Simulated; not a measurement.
# TePb (Fm-3m): modes against uniaxial strain along [001], part 2 of 3

Aim: how do the optical modes of TePb (Fm-3m) shift and split under this strain?

DFT PBE, scalar-relativistic, plane waves, PAW; PAW set soft_1.

So far. Step 3 (Tight relaxation): The forces vanish by symmetry and the pressure is 0.004 GPa, within the tolerances set. The cell now holds 35.44 Å³/atom.

In doubt: the program warns that the response may not be converged on this k-mesh (steps 4, 6), which bears on the force constants and all frequencies.

## Step 4: Modes at rest

The modes at rest are the reference of the series, and the response to a field gives the dielectric tensor and the Born charges.

File input.yaml:

```yaml
crystal:
  lattice:
    - [0.0, 3.2847099163, 3.2847099163]
    - [3.2847099163, 0.0, 3.2847099163]
    - [3.2847099163, 3.2847099163, 0.0]
  atoms:
    - { symbol: Te, position: [0.5, 0.5, 0.5] }
    - { symbol: Pb, position: [0.0, 0.0, 0.0] }
kpoints:
  mp_grid: { grid: [16, 16, 16] }
hamiltonian:
  xc: pbe
  pseudopotentials: { kind: paw, paw: { folder: soft_1 } }
scf:
  occupations: { method: fixed }
output:
  eigenvalues: true
phonons:
  method: dfpt
  dielectric: true
  rigid_motions: translations
```

Launch:

```sh
> dft run input.yaml --threads 4 --pin off --max-ram 10240MiB --backend cpu --events-out ev --progress --plain --runs-dir out
```

Numbers of over 12 decimals in the logs are rounded to 6 here.

What it wrote:

```text
[...]
Crystal: 2 atoms, lattice volume = 70.880 Å³
Basis set: ecut = 420 eV, 1411 PW (Γ), exchange–correlation on 64×64×64 points (8 copies of the dense FFT grid, shifted against one another)
Bands: 19, of which v1, the nominal top of the filled ones, is band 15 counted from 1 (14 counted from 0)
Symmetry: 48 space group operations
k-points: 349 of 4096 (irreducible under 8 space group operations, time reversal used)
[...]
SCF iter   1: F=—  HF=-18890.144579 eV  |F-HF|=—  |Δ(HF+E_count)|=         —  Δρ=2.59e-2  dr2=1.40e0  ethr=3.10e-3  ⟨swp⟩=5.0  Hψ=28707  notcnv=0  defer=621
[...]
SCF iter   9: F=-18889.700690 eV  HF=-18889.700690 eV  |F-HF|=1.82e-11  |Δ(HF+E_count)|=  1.35e-10  Δρ=1.79e-7  dr2=1.64e-11  ethr=1.00e-12  ⟨swp⟩=10.5  Hψ=47820  notcnv=0
SCF 1 converged in 9 iterations: F = -18889.700690 eV  dr2 = 1.64e-11
[...]
DFPT response loops at Γ: preconditioner auto → none (the input reference at scf.mixing.eps_inf says where Resta's filter doesn't serve); β = 0.50; Broyden in place of MSR1
── the response to a field inside a basis, on 16×16×16 k-points: an SCF that follows is theirs, and a resumed run solves both again ──
Bands: 16, of which v1, the nominal top of the filled ones, is band 15 counted from 1 (14 counted from 0)
k-points: 408 of 4096 (irreducible under 12 space group operations)
[...]
Eigensolver: Dense (408 Hₖ)
SCF iter   1: F=—  HF=-18889.688062 eV  |F-HF|=—  |Δ(HF+E_count)|=         —  Δρ=9.66e-5  dr2=1.99e-6  ethr=1.00e-1
[...]
SCF iter   4: F=-18889.688066 eV  HF=-18889.688066 eV  |F-HF|=1.10e-9  |Δ(HF+E_count)|=   3.94e-8  Δρ=1.91e-6  dr2=5.19e-9  ethr=3.62e-10
SCF 1 converged in 4 iterations: F = -18889.688066 eV  dr2 = 5.19e-9
[...]
WARN: field response: ε∞ stands inside a basis, on 16×16×16 points; the force constants stand on the 16×16×16 k-mesh, whose period is 13.58 times the interband length at k = (0.0000, 0.0000, -0.5000), direct gap 0.834 eV, under 14: take them and everything formed from them as unconverged, and compare with a denser kpoints.mp_grid
SCF converged after 9 iterations
Free energy (F): -18889.700690 eV
[...]
Internal energy: -18889.700690 eV  (E = F + TS)
E sigma→0 (E₀):  -18889.700690 eV
Fermi energy:    8.000306 eV
[...]
--- Band table (eV; the first three rows and the last of 349) ---
  k-point 0: bands = [... 11 lower, 2.2884, 6.8452, 6.8452, 6.8452, 12.0309, 12.0309, 12.0309, 13.9378]
  k-point 1: bands = [... 11 lower, 2.1910, 6.8544, 6.8544, 6.8982, 11.8041, 11.8715, 11.8715, 13.8669]
  k-point 2: bands = [... 11 lower, 1.9206, 6.8826, 6.8826, 7.0377, 11.2936, 11.4810, 11.4810, 13.7824]
  k-point 348: bands = [... 11 lower, 0.1956, 4.5647, 4.5647, 7.7243, 9.7323, 13.2122, 13.2122, 14.7627]
--- Phonons (Γ-DFPT): 2 representative perturbations + reference, on 349 of 4096 k-points (Σ response iterations 6) ---
  k mesh reduced under 8 symmetry operations, with k and −k counted as one. Each operation leaves every solved perturbation unchanged. A smaller set is not considered because the run solves the response to a homogeneous field
  ASR residual: 3.968e-4 → 0.000e0 eV/Å²; symmetrization residual: 3.860e-6 eV/Å²
  ASR residual per site (eV/Å²): 3.97e-4 7.58e-5
  Γ frequencies (cm⁻¹): 0.00 0.00 0.00 25.36 25.36 25.36
  ε∞ (high-frequency dielectric tensor):
       26.307143     0.000000    -0.000000
        0.000000    26.307143    -0.000000
       -0.000000    -0.000000    26.307143
  ε⁰ (static dielectric tensor: ions relaxed, cell fixed):
      476.126229    -0.000000     0.000000
       -0.000000   476.126229     0.000000
        0.000000     0.000000   476.126229
  ε⁰ − ε∞ (ionic part):
      449.819087    -0.000000     0.000000
       -0.000000   449.819087     0.000000
        0.000000     0.000000   449.819087
  softest optical mode at Γ: 25.36 cm⁻¹; the repairs (sum rule, projections) moved no ω² at Γ by more than (0.95 cm⁻¹)²
  Born effective charges Z* (e; rows j = field, columns β = displacement):
    site 0:
        -5.73717   -0.00000   -0.00000
         0.00000   -5.73717    0.00000
         0.00000   -0.00000   -5.73717
    site 1:
         5.73717    0.00000    0.00000
        -0.00000    5.73717   -0.00000
        -0.00000    0.00000    5.73717
  Z* charge neutrality: 6.876e-3 e pre-enforcement
  solved inside a basis spanned on kpoints, on 16×16×16 k-points, its susceptibility summed on 20×20×20: ε∞ is read to err by 1.1e-1, Z* by 2.6e-2 e (field_mesh: kpoints solves on kpoints); Z* is corrected for what the basis lacks
  optical modes at Γ without the LO–TO term, one row a degenerate level:
      ω (cm⁻¹)  modes    IR ((D/Å)²/amu)
         25.36      3            28.8485
  optical modes at Γ + LO–TO along q̂ = [1.0000, 0.0000, 0.0000]:
      ω (cm⁻¹)  modes    IR ((D/Å)²/amu)
         25.36      2            19.2324
        107.90      1             9.6162
  optical modes at Γ + LO–TO along q̂ = [0.0000, 1.0000, 0.0000]:
      ω (cm⁻¹)  modes    IR ((D/Å)²/amu)
         25.36      2            19.2324
        107.90      1             9.6162
  optical modes at Γ + LO–TO along q̂ = [0.0000, 0.0000, 1.0000]:
      ω (cm⁻¹)  modes    IR ((D/Å)²/amu)
         25.36      2            19.2324
        107.90      1             9.6162
```

Run time: 1.8 min. Hardware: 4 threads of Arm Neoverse V2, shared host; peak memory 2 GiB.

The column dr2 measures how far the density is from self-consistency, as an energy; F and HF (Harris–Foulkes) agree once it is small.

Numbers from this step:

```
sum-rule residual before enforcement                    : 3.97e-4 eV/Å²
miss of the charge sum rule                             : 0.006876 e
estimated error of the dielectric tensor                : 0.1083
estimated error of the Born charges                     : 0.02613 e
point group                                             : m-3m
highest optical mode at the zone centre (no LO-TO term) : 25.36 cm⁻¹
lowest optical zone-centre mode                         : 25.36 cm⁻¹
mean high-frequency dielectric constant                 : 26.31
largest Born charge (third of the trace)                : -5.737 e
mean static dielectric constant                         : 476.1
top of the zone-centre spectrum with the field          : 107.9 cm⁻¹
```

Without the LO-TO term. Patterns of degenerate modes are one choice out of their space. Modes at Γ, with each element's share of the kinetic energy:

```csv
mode,frequency (cm⁻¹),symmetry,Te %,Pb %
1,0.0,acoustic,38,62
2,0.0,acoustic,38,62
3,0.0,acoustic,38,62
4,25.4,T1u,62,38
5,25.4,T1u,62,38
6,25.4,T1u,62,38
```

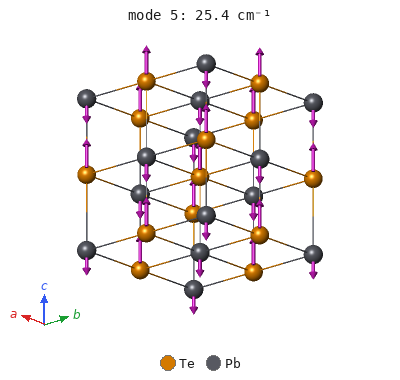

Displacement patterns of mode 5 at Γ; arrows are exaggerated. Some periodic images of atoms are drawn too.

Optical modes at the zone centre, without and with the macroscopic field of the longitudinal modes; each column is sorted by frequency, so a row need not hold one and the same mode. Modes with and without the field, by row:

```csv
rank among optical modes,no field (cm⁻¹),"q along (1, 0, 0) (cm⁻¹)"
1,25.4,25.4
2,25.4,25.4
3,25.4,107.9
```

Born charge (rows field, columns displacement) (e), principal values of the symmetric part by kind of site:

```csv
atom,atoms with these values,low,middle,high,mean
Te1,1,-5.74,-5.74,-5.74,-5.74
Pb2,1,5.74,5.74,5.74,5.74
```

In full for Te1:

```
-5.74  0.00  0.00
 0.00 -5.74  0.00
 0.00  0.00 -5.74
```

High-frequency dielectric tensor:

```
26.31  0.00  0.00
 0.00 26.31  0.00
 0.00  0.00 26.31
```

Static dielectric tensor (ions relaxed, fixed cell):

```
476.1   0.0   0.0
  0.0 476.1   0.0
  0.0   0.0 476.1
```

Transverse modes. Infrared lines, with heights relative to the strongest:

```csv
position (cm⁻¹),label,relative intensity
25,T1u,100
```

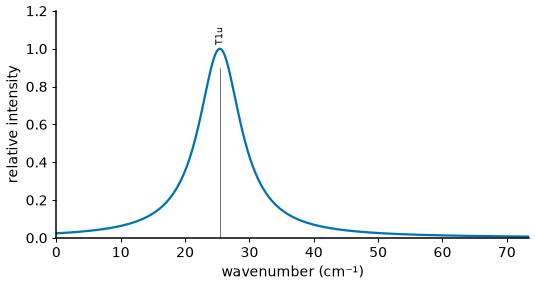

The infrared spectrum, broadened with Lorentzians of width 8 cm⁻¹; bars mark the lines.

Before it was imposed, the acoustic sum rule was missed by 4.0e-4 eV/Å² and the charge sum rule by 0.0069 e. Small misses are needed for a sound result but don't prove that mesh and cutoff are converged. The lowest optical mode is real, 25.4 cm⁻¹.

The log warns of the k mesh: “the force constants stand on the 16×16×16 k-mesh, whose period is 13.58 times the interband length at k = (0.0000, 0.0000, -0.5000), direct gap 0.834 eV, under 14: take them and everything formed from them as unconverged”. So the frequencies of this run count as unconverged too.

## Step 5: A member of the series: uniaxial strain of -3 % along [001]

The cell takes a uniaxial strain of -3 % along [001]. The strained length and the angles are held, while the rest of the cell and the atoms relax.

File input.yaml:

```yaml
crystal:
  lattice:
    - [0.0, 3.2882787142, 3.1861686187]
    - [3.2882787142, 0.0, 3.1861686187]
    - [3.2882787142, 3.2882787142, 0.0]
  atoms:
    - { symbol: Te, position: [0.5, 0.5, 0.5] }
    - { symbol: Pb, position: [0.0, 0.0, 0.0] }
  conventional_axes: [[-1, 1, 1], [1, -1, 1], [1, 1, -1]]
kpoints:
  mp_grid: { grid: [16, 16, 16] }
hamiltonian:
  xc: pbe
  pseudopotentials: { kind: paw, paw: { folder: soft_1 } }
scf:
  occupations: { method: gaussian, width: 0.02 }
output:
  forces: true
  stress: true
  eigenvalues: true
relax:
  adjacent_minimum: "off"
  f_tol: 0.001
  max_steps: 60
  cell: { stress_tol: 0.01, fix: [c, angles] }
```

What it wrote:

```text
[...]
Crystal: 2 atoms, lattice volume = 68.903 Å³
Basis set: ecut = 420 eV, 1371 PW (Γ), exchange–correlation on 64×64×64 points (8 copies of the dense FFT grid, shifted against one another)
Bands: 19, of which v1, the nominal top of the filled ones, is band 15 counted from 1 (14 counted from 0)
Symmetry: 16 space group operations
[...]
k-points: 349 of 4096
[...]
k-point 348: bands = [... 11 lower, 1.0331, 4.0594, 5.7108, 5.7108, 11.7610, 13.7452, 13.7452, 15.3290]
--- Relaxed structure (2 steps of the walk, 2 accepted, 1 SCFs on fresh bases) ---
[...]
cell:  # Å, volume = 68.9681 Å³
    - [0, 3.289840, 3.1861686187]
    - [3.289840, 0, 3.1861686187]
    - [3.289840, 3.289840, 0]
  atoms:
    - { symbol: Te, position: [0.5, 0.5, 0.5] }
    - { symbol: Pb, position: [0, 0, 0] }
[key lines of the parts left out:]
SCF converged after 6 iterations
Free energy (F): -18889.676995 eV
Fermi energy:    8.824976 eV
P = ⅓ Tr σ = 1.2619 GPa (12.619 kbar)
```

Run time: 17 s. Hardware: 4 threads; peak memory 0.67 GiB; 65 s of CPU time.

Little changed from the start: no atom moved by 0.005 Å and no cell edge by 0.1 %.

This step gave:

* pressure: 1.262 GPa
* gap on the k-mesh: 0.7321 eV
* volume per atom: 34.48 Å³

The forces vanish by symmetry.

## Step 6: Modes of this member: uniaxial strain of -3 % along [001]

The zone-centre modes follow for uniaxial strain of -3 % along [001], with the response to a field.

input.yaml, the sections that differ from step 5:

```yaml
crystal:
  lattice:
    - [0.0, 3.2898398385, 3.1861686187]
    - [3.2898398385, 0.0, 3.1861686187]
    - [3.2898398385, 3.2898398385, 0.0]
  atoms:
    - { symbol: Te, position: [0.5, 0.5, 0.5] }
    - { symbol: Pb, position: [0.0, 0.0, 0.0] }
scf:
  occupations: { method: fixed }
output:
  eigenvalues: true
phonons:
  method: dfpt
  dielectric: true
  rigid_motions: translations
# kpoints, hamiltonian: as in step 5
# relax: removed
```

What it wrote:

```text
[...]
Crystal: 2 atoms, lattice volume = 68.968 Å³
Basis set: ecut = 420 eV, 1371 PW (Γ), exchange–correlation on 64×64×64 points (8 copies of the dense FFT grid, shifted against one another)
Bands: 19, of which v1, the nominal top of the filled ones, is band 15 counted from 1 (14 counted from 0)
Symmetry: 16 space group operations
k-points: 1098 of 4096 (irreducible under 2 space group operations, time reversal used)
[...]
SCF iter   1: F=—  HF=-18890.093703 eV  |F-HF|=—  |Δ(HF+E_count)|=         —  Δρ=2.57e-2  dr2=1.31e0  ethr=3.10e-3  ⟨swp⟩=4.9  Hψ=90516  notcnv=0  defer=2063
[...]
SCF iter   8: F=-18889.676995 eV  HF=-18889.676995 eV  |F-HF|=1.09e-10  |Δ(HF+E_count)|=   3.00e-9  Δρ=3.06e-7  dr2=5.11e-11  ethr=1.00e-12  ⟨swp⟩=10.1  Hψ=172003  notcnv=0
SCF 1 converged in 8 iterations: F = -18889.676995 eV  dr2 = 5.11e-11
[...]
NSCF: frozen V_eff on 3 k-points
[...]
Bands: 16, of which v1, the nominal top of the filled ones, is band 15 counted from 1 (14 counted from 0)
k-points: 1088 of 4096 (irreducible under 4 space group operations)
[...]
Eigensolver: Dense (1088 Hₖ)
SCF iter   1: F=—  HF=-18889.668232 eV  |F-HF|=—  |Δ(HF+E_count)|=         —  Δρ=1.09e-4  dr2=1.83e-6  ethr=1.00e-1
[...]
SCF iter   3: F=-18889.668236 eV  HF=-18889.668236 eV  |F-HF|=2.83e-8  |Δ(HF+E_count)|=   1.01e-6  Δρ=9.80e-6  dr2=3.42e-8  ethr=1.35e-9
SCF 1 converged in 3 iterations: F = -18889.668236 eV  dr2 = 3.42e-8
[...]
SCF converged after 8 iterations
Free energy (F): -18889.676995 eV
[...]
Internal energy: -18889.676995 eV  (E = F + TS)
E sigma→0 (E₀):  -18889.676995 eV
Fermi energy:    8.458935 eV
[...]
--- Band table (eV; the first three rows and the last of 1098) ---
  k-point 0: bands = [... 11 lower, 2.7863, 6.9529, 7.2723, 7.2723, 12.2506, 12.2506, 12.9865, 14.2437]
  k-point 1: bands = [... 11 lower, 2.6773, 6.9913, 7.2775, 7.3098, 12.0462, 12.0927, 12.7771, 14.2117]
  k-point 2: bands = [... 11 lower, 2.3780, 7.0776, 7.2939, 7.4257, 11.5692, 11.7070, 12.2985, 14.1437]
  k-point 1097: bands = [... 11 lower, 1.0331, 4.0594, 5.7108, 5.7108, 11.7610, 13.7452, 13.7452, 15.3290]
[...]
ASR residual: 3.397e-4 → 0.000e0 eV/Å²; symmetrization residual: 2.932e-5 eV/Å²
  ASR residual per site (eV/Å²): 2.02e-4 3.40e-4
  Γ frequencies (cm⁻¹): 0.00 0.00 0.00 20.64 20.64 63.19
  ε∞ (high-frequency dielectric tensor):
       26.617444     0.000000     0.000000
        0.000000    26.617444     0.000000
        0.000000     0.000000    29.315624
  ε⁰ (static dielectric tensor: ions relaxed, cell fixed):
      676.086709     0.000000     0.000000
        0.000000   676.086709     0.000000
        0.000000     0.000000   119.002895
  ε⁰ − ε∞ (ionic part):
      649.469265     0.000000     0.000000
        0.000000   649.469265     0.000000
        0.000000     0.000000    89.687271
[...]
Born effective charges Z* (e; rows j = field, columns β = displacement):
    site 0:
        -5.53441    0.00000    0.00000
         0.00000   -5.53441    0.00000
         0.00000    0.00000   -6.29546
    site 1:
         5.53441    0.00000    0.00000
         0.00000    5.53441    0.00000
         0.00000    0.00000    6.29546
  Z* charge neutrality: 9.905e-3 e pre-enforcement
[...]
optical modes at Γ without the LO–TO term, one row a degenerate level:
      ω (cm⁻¹)  modes    IR ((D/Å)²/amu)
         20.64      2            17.8970
         63.19      1            11.5788
  optical modes at Γ + LO–TO along q̂ = [1.0000, 0.0000, 0.0000]:
      ω (cm⁻¹)  modes    IR ((D/Å)²/amu)
         20.64      1             8.9485
         63.19      1            11.5788
        104.03      1             8.9485
  optical modes at Γ + LO–TO along q̂ = [0.0000, 1.0000, 0.0000]:
      ω (cm⁻¹)  modes    IR ((D/Å)²/amu)
         20.64      1             8.9485
         63.19      1            11.5788
        104.03      1             8.9485
  optical modes at Γ + LO–TO along q̂ = [0.0000, 0.0000, 1.0000]:
      ω (cm⁻¹)  modes    IR ((D/Å)²/amu)
         20.64      2            17.8970
        127.31      1            11.5788
```

It took 6.3 min on 4 threads; peak memory 4.8 GiB; 25 min of CPU time.

Numbers from this step:

```
sum-rule residual before enforcement                    : 3.40e-4 eV/Å²
miss of the charge sum rule                             : 0.009905 e
estimated error of the dielectric tensor                : 0.1233
estimated error of the Born charges                     : 0.03305 e
point group                                             : 4/mmm
highest optical mode at the zone centre (no LO-TO term) : 63.19 cm⁻¹
lowest optical zone-centre mode                         : 20.64 cm⁻¹
mean high-frequency dielectric constant                 : 27.52
largest Born charge (third of the trace)                : -5.788 e
mean static dielectric constant                         : 490.4
top of the zone-centre spectrum with the field          : 127.3 cm⁻¹
```

Without the LO-TO term. Patterns of degenerate modes are one choice out of their space. The modes at Γ (shares of kinetic energy by element, %):

```csv
mode,frequency (cm⁻¹),symmetry,Te %,Pb %
1,0.0,acoustic,38,62
2,0.0,acoustic,38,62
3,0.0,acoustic,38,62
4,20.6,Eu,62,38
5,20.6,Eu,62,38
6,63.2,A2u,62,38
```

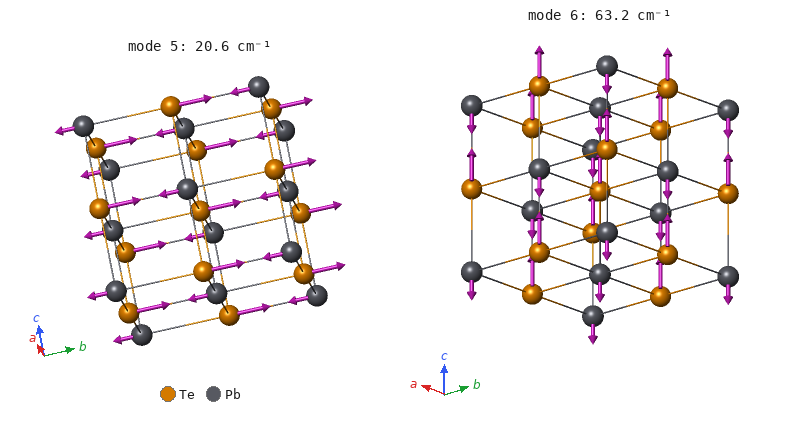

Displacement patterns of modes 5 and 6 at Γ; arrows are exaggerated. Some periodic images of atoms are drawn too.

Transverse modes. Lines of the infrared spectrum (strongest = 100):

```csv
position (cm⁻¹),label,relative intensity
21,Eu,100
63,A2u,65
```

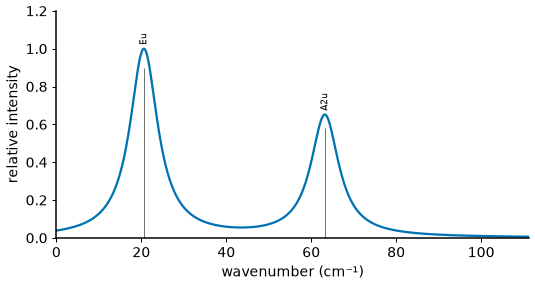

The infrared spectrum, broadened with Lorentzians of width 8 cm⁻¹; bars mark the lines.

Without the LO-TO term the lowest optical mode is real, 20.6 cm⁻¹, and the highest lies at 63.2 cm⁻¹.

The log warns of the k mesh: “the force constants stand on the 16×16×16 k-mesh, whose period is 12.73 times the interband length at k = (0.0000, 0.0000, -0.5000), direct gap 0.732 eV, under 14: take them and everything formed from them as unconverged”. So the frequencies of this run count as unconverged too.

## Step 7: Relaxation of a member: uniaxial strain of +4 % along [001]

The cell takes a uniaxial strain of +4 % along [001]. The strained length and the angles are held, while the rest of the cell and the atoms relax.

File input.yaml:

```yaml
crystal:
  lattice:
    - [0.0, 3.2793052863, 3.4160983131]
    - [3.2793052863, 0.0, 3.4160983131]
    - [3.2793052863, 3.2793052863, 0.0]
  atoms:
    - { symbol: Te, position: [0.5, 0.5, 0.5] }
    - { symbol: Pb, position: [0.0, 0.0, 0.0] }
  conventional_axes: [[-1, 1, 1], [1, -1, 1], [1, 1, -1]]
kpoints:
  mp_grid: { grid: [16, 16, 16] }
hamiltonian:
  xc: pbe
  pseudopotentials: { kind: paw, paw: { folder: soft_1 } }
scf:
  occupations: { method: gaussian, width: 0.02 }
output:
  forces: true
  stress: true
  eigenvalues: true
relax:
  adjacent_minimum: "off"
  f_tol: 0.001
  max_steps: 60
  cell: { stress_tol: 0.01, fix: [c, angles] }
```

What it wrote:

```text
[...]
Crystal: 2 atoms, lattice volume = 73.472 Å³
Basis set: ecut = 420 eV, 1435 PW (Γ), exchange–correlation on 64×64×64 points (8 copies of the dense FFT grid, shifted against one another)
Bands: 19, of which v1, the nominal top of the filled ones, is band 15 counted from 1 (14 counted from 0)
Symmetry: 16 space group operations
[...]
k-points: 349 of 4096
[...]
k-point 348: bands = [... 11 lower, 0.4940, 3.6861, 5.2015, 5.2015, 11.2163, 12.7849, 12.7849, 13.3536]
--- Relaxed structure (2 steps of the walk, 2 accepted, 1 SCFs on fresh bases) ---
[...]
cell:  # Å, volume = 73.3861 Å³
    - [0.0, 3.277379, 3.4160983131]
    - [3.277379, 0.0, 3.4160983131]
    - [3.277379, 3.277379, 0.0]
  atoms:
    - { symbol: Te, position: [0.5, 0.5, 0.500000] }
    - { symbol: Pb, position: [0, 0, 0] }
[key lines of the parts left out:]
SCF converged after 6 iterations
Free energy (F): -18889.670089 eV
Fermi energy:    7.934797 eV
P = ⅓ Tr σ = -1.0524 GPa (-10.524 kbar)
```

Run time: 19 s. Hardware: 4 threads; peak memory 0.69 GiB.

Little changed from the start: no atom moved by 0.005 Å and no cell edge by 0.1 %.

Numbers from this step:

* pressure: -1.052 GPa
* gap on the k-mesh: 0.8288 eV
* volume per atom: 36.69 Å³

The forces vanish by symmetry.

[end of part 2 of 3]

[Logs are printed without paths, hosts, clocks, repeated set-up lines and the standing remarks that a program may print on its own settings, such as how far it seeks lower states.]

[Hosts, paths, dates, database ids (printed as entryN), source tags and the programs' standing remarks are cut or masked in the printed files.]
